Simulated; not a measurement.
## InAs (F-43m): heat capacity C_V against temperature, fitted and tested on a withheld row

The database entry behind the starting cell differs from later determinations by our own check (about 0.4 % short), so it need not match the best structure at ambient conditions.

System: InAs (F-43m), 1 In and 1 As in the cell. Cell as run: a = 4.304, b = 4.304, c = 4.304 Å, angles 60.0, 60.0, 60.0°, 2 atoms. From the study “InAs (F-43m): phonons and vibrational spectra”.

Method: DFT PBEsol, scalar-relativistic, plane waves, PAW; PAW set soft_1. Settings shared by all rows: cutoff 420 eV, 12×12×12 k-mesh, 4×4×4 q-mesh, Methfessel-Paxton occupations, smearing width 0.2 eV, PAW set soft 1. The program's warnings: phonon interpolation lacks dipole term, phonon interpolation lacks quadrupole term and unresolved pair at count. These are harmonic frequencies at zero temperature: anharmonic shifts, linewidths and thermal expansion are left out.

Harmonic thermodynamic functions per atom, from the density of states. Interpolated from a 4×4×4 q mesh.

Computed values, one withheld:

| temperature (K) | heat capacity C_V (J/mol-atom/K) |
| --- | --- |
| 0 | 0.00 |
| 50 | 9.60 |
| 100 | 17.32 |
| 200 | 22.48 |
| 300 | 23.79 |
| 400 | 24.28 |
| 500 | ? |
| 600 | 24.64 |
| 700 | 24.72 |
| 800 | 24.77 |
| 900 | 24.81 |
| 1000 | 24.83 |

Choose a law, fit it, and give the withheld heat capacity C_V (temperature = 500 K).

**Law.** At high temperature the harmonic heat capacity approaches 3R as C_V = 3R (1 − Θ²/20T² + b/T⁴), a parabola in 1/T², with Θ the second-moment Debye temperature. Only rows above 0.85 × 3R are used. In symbols, C_V = c0 + c1 w + c2 w², w = 10⁴/T², with heat capacity C_V in J/mol-atom/K.

**Fit.** Least squares on 8 rows gives c0 = 24.938, c1 = -10.7493 and c2 = 3.6705.

| temperature (K) | w | computed | fit | computed − fit |
| --- | --- | --- | --- | --- |
| 200 | 0.25 | 22.48 | 22.480 | 0.000 |
| 300 | 0.11111 | 23.79 | 23.789 | 0.001 |
| 400 | 0.0625 | 24.28 | 24.281 | -0.001 |
| 600 | 0.027778 | 24.64 | 24.642 | -0.002 |
| 700 | 0.020408 | 24.72 | 24.720 | 0.000 |
| 800 | 0.015625 | 24.77 | 24.771 | -0.001 |
| 900 | 0.012346 | 24.81 | 24.806 | 0.004 |
| 1000 | 0.01 | 24.83 | 24.831 | -0.001 |

The intercept, 24.94, stands against 3R = 24.94 J/(mol K). From the linear term, Θ = √(−20 × 10⁴ c1 / c0) = 294 K.

**Prediction.** At temperature = 500 K, w = 0.04, so the law predicts 24.514 J/mol-atom/K. The computed value is 24.51 J/mol-atom/K, within one unit of its last digit of the prediction. The row lies between fitted rows, so this is an interpolation. The miss is of the size of the rounding of the printed values.

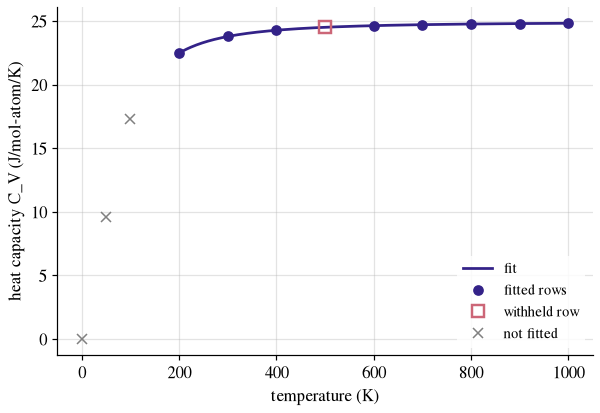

The rows, the fitted law and the withheld row.

Run time: 3.9 min on 4 threads of Intel Xeon 6975P-C (Granite Rapids), shared host (DFPT phonons, PBEsol, InAs, 2 atoms, k-mesh 12×12×12, cutoff 420 eV, q-mesh 4×4×4).

[Hosts, paths, dates, database ids (printed as entryN), source tags and the programs' standing remarks are cut or masked in the printed files.]
